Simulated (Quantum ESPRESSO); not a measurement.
## ZrO2 (Cubic zirconia): phonons by level of theory

How much do the vibrations of ZrO2 (Cubic zirconia) move from one level of theory to another?

Calculated with Quantum ESPRESSO 7.5; DFT LDA, scalar-relativistic, plane waves, PseudoDojo norm-conserving pseudopotentials.

The database entry behind the starting cell differs from later determinations by our own check (about 0.5 % short), so it need not match the best structure at ambient conditions.

**1. The starting structure**

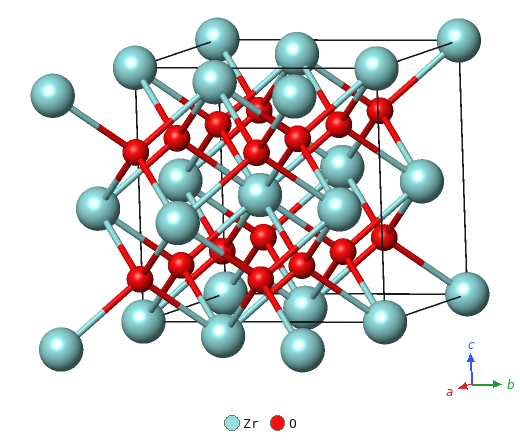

The cell as given, slightly off an axis (zirconium light teal, oxygen red). 2×1×1 cells are drawn. This picture shows the conventional cell, with its axes. Some periodic images of atoms are drawn too.

As a file:

```cif
data_structure
_symmetry_space_group_name_H-M 'Fm-3m'
_symmetry_Int_Tables_number 225
_cell_length_a 5.0700
_cell_length_b 5.0700
_cell_length_c 5.0700
_cell_angle_alpha 90.000
_cell_angle_beta 90.000
_cell_angle_gamma 90.000
_cell_volume 130.32
loop_
_atom_site_label
_atom_site_type_symbol
_atom_site_symmetry_multiplicity
_atom_site_Wyckoff_symbol
_atom_site_fract_x
_atom_site_fract_y
_atom_site_fract_z
_atom_site_occupancy
Zr1 Zr 4 a 0.00000 0.00000 0.00000 1
O1 O 8 c 0.75000 0.25000 0.75000 1
```

**2. A probe with smearing**

Before anything dear is run, a loose run with smearing shows whether this is a metal and how far the cell is from rest.

probe.in

```
 &control
    calculation='scf',
    prefix='x',
    outdir='./tmp',
    pseudo_dir='./pseudo',
    tprnfor=.true.,
    tstress=.true.,
    verbosity='high',
 /
 &system
    ibrav=2,
    celldm(1)=9.58091145,
    nat=3,
    ntyp=2,
    ecutwfc=84.0,
    occupations='smearing',
    smearing='gaussian',
    degauss=0.01,
 /
 &electrons
    conv_thr=1.0d-07,
    mixing_beta=0.7,
    electron_maxstep=100,
 /
ATOMIC_SPECIES
 Zr     91.2240  Zr.upf
 O      15.9990  O.upf
ATOMIC_POSITIONS crystal
 Zr     0.000000000   0.000000000   0.000000000
 O      0.750000000   0.750000000   0.750000000
 O      0.250000000   0.250000000   0.250000000
K_POINTS automatic
 6 6 6 0 0 0
```

Command:

```bash
$ OMP_NUM_THREADS=1 mpirun -n 4 pw.x -nk 4 -in probe.in > probe.out
```

Log:

```text
[banners, grids, parts of the stress and lines that vanish by symmetry left out]
Program PWSCF v.7.5
     bravais-lattice index     =            2
     lattice parameter (alat)  =       9.5809  a.u.
[...]
kinetic-energy cutoff     =      84.0000  Ry
     charge density cutoff     =     336.0000  Ry
     scf convergence threshold =      1.0E-07
[...]
Exchange-correlation= SLA  PW   NOGX NOGC
                           (   1   4   0   0   0   0   0)
[...]
48 Sym. Ops., with inversion, found
[...]
(     0          1          0      )
                  (     0          0          1      )
[...]
(  0.0000000  1.0000000  0.0000000 )
                  (  0.0000000  0.0000000  1.0000000 )
[...]
(     1          0         -1      )
                  (     0          0         -1      )
[...]
(     0          1         -1      )
                  (     0          1          0      )
[...]
( -1.0000000  0.0000000  0.0000000 )
                  (  0.0000000  1.0000000  0.0000000 )
[...]
number of k points=    16  Gaussian smearing, width (Ry)=  0.0100
[...]
End of self-consistent calculation
[...]
the Fermi energy is    13.5526 ev
!    total energy              =    -167.85904884 Ry
[...]
convergence has been achieved in  11 iterations
[...]
atom    1 type  1   force =    -0.00000000   -0.00000000   -0.00000000
     atom    2 type  2   force =     0.00000000    0.00000000    0.00000000
     atom    3 type  2   force =     0.00000000    0.00000000    0.00000000
[...]
Total force =     0.000000     Total SCF correction =     0.000000
[...]
total   stress  (Ry/bohr**3)                   (kbar)     P=      -70.07
[...]
XML data file, charge density, pseudopotentials, collected wavefunctions

   JOB DONE.
```

Elapsed: 3.4 s, on 4 MPI ranks of Intel Xeon 6975P-C (Granite Rapids), shared host.

Read from the output:

```yaml
volume_per_atom: 10.86 Å³
pressure: -7.007 GPa
gap_on_the_k_mesh: 3.286 eV
```

A gap of 3.3 eV opens on this mesh, so the crystal is taken as an insulator; the start stands at -7.0 GPa.

**3. Relaxation**

The relaxation runs at a cutoff a fifth above that of the response, since stress converges more slowly with the basis than frequencies do. Forces and stress are brought to rest with tight thresholds.

relax.in

```
 &control
    calculation='vc-relax',
    prefix='x',
    outdir='./tmp',
    pseudo_dir='./pseudo',
    tprnfor=.true.,
    tstress=.true.,
    forc_conv_thr=2.0d-05,
    etot_conv_thr=1.0d-07,
    nstep=40,
 /
 &system
    ibrav=2,
    celldm(1)=9.58091145,
    nat=3,
    ntyp=2,
    ecutwfc=101,
    occupations='fixed',
    nbnd=14,
 /
 &electrons
    conv_thr=1.0d-11,
    mixing_beta=0.7,
    electron_maxstep=100,
 /
 &ions
 /
 &cell
    press_conv_thr=0.2,
 /
ATOMIC_SPECIES
 Zr     91.2240  Zr.upf
 O      15.9990  O.upf
ATOMIC_POSITIONS crystal
 Zr     0.000000000   0.000000000   0.000000000
 O      0.750000000   0.750000000   0.750000000
 O      0.250000000   0.250000000   0.250000000
K_POINTS automatic
 8 8 8 0 0 0
```

Command:

```bash
$ OMP_NUM_THREADS=1 mpirun -n 4 pw.x -nk 4 -in relax.in > relax.out
```

Log:

```text
[banners, grids, parts of the stress and lines that vanish by symmetry left out]
[banner, memory and clock lines left out]
Program PWSCF v.7.5

[...]
kinetic-energy cutoff     =     101.0000  Ry
     charge density cutoff     =     404.0000  Ry
     scf convergence threshold =      1.0E-11
[...]
energy convergence thresh.=      1.0E-07
     force convergence thresh. =      2.0E-05
     press convergence thresh. =      2.0E-01
     Exchange-correlation= SLA  PW   NOGX NOGC
                           (   1   4   0   0   0   0   0)
[...]
48 Sym. Ops., with inversion, found
[...]
number of k points=    29
[...]
End of self-consistent calculation
[...]
highest occupied, lowest unoccupied level (ev):    12.0502   15.3362
!    total energy              =    -167.85909392 Ry
[...]
convergence has been achieved in  13 iterations
[...]
atom    1 type  1   force =    -0.00000000   -0.00000000    0.00000000
     atom    2 type  2   force =    -0.00000000    0.00000000   -0.00000000
     atom    3 type  2   force =     0.00000000   -0.00000000    0.00000000
     Total force =     0.000000     Total SCF correction =     0.000000
[...]
total   stress  (Ry/bohr**3)                   (kbar)     P=      -69.57
[...]
number of bfgs steps    =   0
[...]
CELL_PARAMETERS (alat=  9.58091145)
[...]
ATOMIC_POSITIONS (crystal)
Zr               0.0000000000       -0.0000000000       -0.0000000000
O                0.7500000000        0.7500000000        0.7500000000
O                0.2500000000        0.2500000000        0.2500000000
[...]
New effective cutoffs (rho, wfc):  413.56  103.42
[...]
End of self-consistent calculation
[...]
highest occupied, lowest unoccupied level (ev):    12.6494   16.0293
!    total energy              =    -167.86037606 Ry
[...]
convergence has been achieved in  10 iterations
[...]
atom    1 type  1   force =     0.00000000    0.00000000    0.00000000
     atom    2 type  2   force =     0.00000000    0.00000000    0.00000000
     atom    3 type  2   force =     0.00000000    0.00000000   -0.00000000
     Total force =     0.000000     Total SCF correction =     0.000000
[...]
total   stress  (Ry/bohr**3)                   (kbar)     P=       23.53
[...]
number of bfgs steps    =   1
[...]
CELL_PARAMETERS (alat=  9.58091145)
[...]
ATOMIC_POSITIONS (crystal)
Zr               0.0000000000       -0.0000000000       -0.0000000000
[...]
New effective cutoffs (rho, wfc):  411.12  102.81
[...]
End of self-consistent calculation
[...]
highest occupied, lowest unoccupied level (ev):    12.4982   15.8549
!    total energy              =    -167.86051993 Ry
[...]
convergence has been achieved in  10 iterations
[...]
atom    1 type  1   force =    -0.00000000   -0.00000000   -0.00000000
     atom    2 type  2   force =    -0.00000000   -0.00000000   -0.00000000
     atom    3 type  2   force =     0.00000000    0.00000000    0.00000000
     Total force =     0.000000     Total SCF correction =     0.000000
[...]
total   stress  (Ry/bohr**3)                   (kbar)     P=       -1.02
[...]
number of bfgs steps    =   2
[...]
CELL_PARAMETERS (alat=  9.58091145)
[...]
ATOMIC_POSITIONS (crystal)
[...]
New effective cutoffs (rho, wfc):  411.22  102.83
[...]
End of self-consistent calculation
[...]
highest occupied, lowest unoccupied level (ev):    12.5045   15.8622
!    total energy              =    -167.86052021 Ry
[...]
convergence has been achieved in   8 iterations
[...]
atom    1 type  1   force =    -0.00000000   -0.00000000   -0.00000000
     atom    2 type  2   force =    -0.00000000   -0.00000000    0.00000000
     atom    3 type  2   force =    -0.00000000   -0.00000000   -0.00000000
     Total force =     0.000000     Total SCF correction =     0.000000
[...]
total   stress  (Ry/bohr**3)                   (kbar)     P=       -0.01
[...]
number of bfgs steps    =   3
[...]
small trust_radius: resetting bfgs history
[...]
CELL_PARAMETERS (alat=  9.58091145)
[...]
ATOMIC_POSITIONS (crystal)
[...]
New effective cutoffs (rho, wfc):  411.22  102.83
[...]
End of self-consistent calculation
[...]
highest occupied, lowest unoccupied level (ev):    12.5046   15.8623
!    total energy              =    -167.86052021 Ry
[...]
convergence has been achieved in   2 iterations
[...]
atom    1 type  1   force =    -0.00000000   -0.00000000    0.00000000
     atom    2 type  2   force =     0.00000000    0.00000000    0.00000000
     atom    3 type  2   force =    -0.00000000   -0.00000000   -0.00000000
     Total force =     0.000000     Total SCF correction =     0.000000
[...]
total   stress  (Ry/bohr**3)                   (kbar)     P=        0.01
[...]
bfgs converged in   5 scf cycles and   4 bfgs steps
[...]
End of BFGS Geometry Optimization
     Final enthalpy           =    -167.8605202055 Ry
     File ./tmp/x.bfgs deleted, as requested
[...]
CELL_PARAMETERS (alat=  9.58091145)
[...]
ATOMIC_POSITIONS (crystal)
[...]
O                0.7500000000        0.7500000000        0.7500000000
O                0.2500000000        0.2500000000        0.2500000000
[...]
Final scf calculation at the relaxed structure.
[...]
kinetic-energy cutoff     =     101.0000  Ry
     charge density cutoff     =     404.0000  Ry
     scf convergence threshold =      1.0E-13
[...]
press convergence thresh. =      2.0E-01
     Exchange-correlation= SLA  PW   NOGX NOGC
                           (   1   4   0   0   0   0   0)
[...]
48 Sym. Ops., with inversion, found
[...]
number of k points=    29
[...]
End of self-consistent calculation
[...]
highest occupied, lowest unoccupied level (ev):    12.5046   15.8623
!    total energy              =    -167.86051742 Ry
[...]
convergence has been achieved in  25 iterations
[...]
atom    1 type  1   force =     0.00000000    0.00000000    0.00000000
     atom    2 type  2   force =     0.00000000    0.00000000   -0.00000000
     atom    3 type  2   force =     0.00000000    0.00000000   -0.00000000
     Total force =     0.000000     Total SCF correction =     0.000000
[...]
total   stress  (Ry/bohr**3)                   (kbar)     P=        0.01
[...]
XML data file, charge density, pseudopotentials, collected wavefunctions
```

Run time: 32 s. Hardware: 4 MPI ranks.

The steps of the relaxation:

| step | energy less that of the first step (eV) | largest force (eV/Å) | pressure (GPa) | volume (Å³) |
| --- | --- | --- | --- | --- |
| 1 | 0.0000 | 0.0000 | -6.96 | 32.58 |
| 2 | -0.0174 | 0.0000 | 2.35 | 31.44 |
| 3 | -0.0194 | 0.0000 | -0.10 | 31.72 |
| 4 | -0.0194 | 0.0000 | 0.00 | 31.71 |
| 5 | -0.0194 | 0.0000 | 0.00 | 31.71 |
| 6 | -0.0194 | 0.0000 | 0.00 | 31.71 |

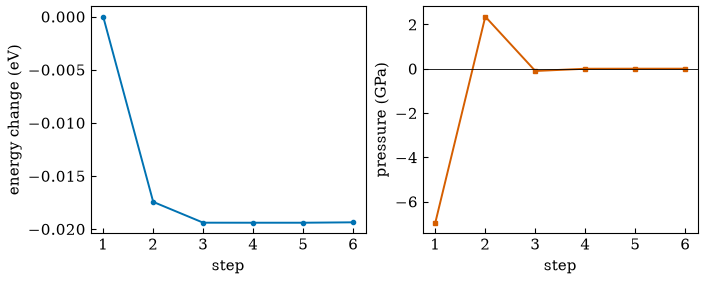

Energy and pressure along the relaxation.

| conventional cell, symmetrised | before | after | change |
| --- | --- | --- | --- |
| a (Å) | 5.070 | 5.024 | -0.9 % |
| b (Å) | 5.070 | 5.024 | -0.9 % |
| c (Å) | 5.070 | 5.024 | -0.9 % |
| volume (Å³/atom) | 10.86 | 10.57 | -2.7 % |

Final coordinates:

```
Zr O
1.0
    -2.51215    0.00000    2.51215
     0.00000    2.51215    2.51215
    -2.51215    2.51215    0.00000
Zr O
1 2
Direct
  0.00000 0.00000 0.00000
  0.75000 0.75000 0.75000
  0.25000 0.25000 0.25000
```

The last row of the table of steps is pw.x's closing run on a basis chosen anew for the final cell, so its energy can jump.

Numbers from this step:

```
volume per atom   : 10.57 Å³
pressure          : 0.001 GPa
gap on the k-mesh : 3.358 eV
```

The volume changes by -2.7 % from the cell with which this run began.

**4. Self-consistent run for the response**

Perturbation theory inherits every error of the wavefunctions, so the threshold is set near the limit of the arithmetic. With a gap, occupations are fixed, which also allows the response to an electric field.

scf.in

```
 &control
    calculation='scf',
    prefix='x',
    outdir='./tmp',
    pseudo_dir='./pseudo',
    tprnfor=.true.,
    tstress=.true.,
 /
 &system
    ibrav=2,
    celldm(1)=9.49455726,
    nat=3,
    ntyp=2,
    ecutwfc=84.0,
    occupations='fixed',
    nbnd=14,
 /
 &electrons
    conv_thr=1.0d-12,
    mixing_beta=0.7,
    electron_maxstep=100,
 /
ATOMIC_SPECIES
 Zr     91.2240  Zr.upf
 O      15.9990  O.upf
ATOMIC_POSITIONS crystal
 Zr     0.000000000   0.000000000   0.000000000
 O      0.750000000   0.750000000   0.750000000
 O      0.250000000   0.250000000   0.250000000
K_POINTS automatic
 8 8 8 0 0 0
```

Command:

```bash
$ OMP_NUM_THREADS=1 mpirun -n 4 pw.x -nk 4 -in scf.in > scf.out
```

Log:

```text
[banners, grids, parts of the stress and lines that vanish by symmetry left out]
[banner, memory and clock lines left out]
Program PWSCF v.7.5

[...]
kinetic-energy cutoff     =      84.0000  Ry
     charge density cutoff     =     336.0000  Ry
     scf convergence threshold =      1.0E-12
[...]
Exchange-correlation= SLA  PW   NOGX NOGC
                           (   1   4   0   0   0   0   0)
[...]
48 Sym. Ops., with inversion, found
[...]
number of k points=    29
[...]
End of self-consistent calculation
[...]
highest occupied, lowest unoccupied level (ev):    12.5046   15.8623
!    total energy              =    -167.86047479 Ry
[...]
convergence has been achieved in  16 iterations
[...]
atom    1 type  1   force =     0.00000000    0.00000000    0.00000000
     atom    2 type  2   force =     0.00000000    0.00000000    0.00000000
     atom    3 type  2   force =     0.00000000    0.00000000    0.00000000
     Total force =     0.000000     Total SCF correction =     0.000000
[...]
total   stress  (Ry/bohr**3)                   (kbar)     P=       -0.43
[...]
XML data file, charge density, pseudopotentials, collected wavefunctions
```

Run time: 5.9 s. Hardware: 4 MPI ranks.

Numbers from this step:

- pressure: -0.04300 GPa

The cell stands at -0.043 GPa, close enough for phonons.

[end of part 1 of 6]

[Host names and launcher messages were left out of these logs when they were recorded.]

[Logs are printed without paths, hosts, clocks, repeated set-up lines and the standing remarks that a program may print on its own settings, such as how far it seeks lower states.]

[Hosts, paths, dates, database ids (printed as entryN), source tags and the programs' standing remarks are cut or masked in the printed files.]
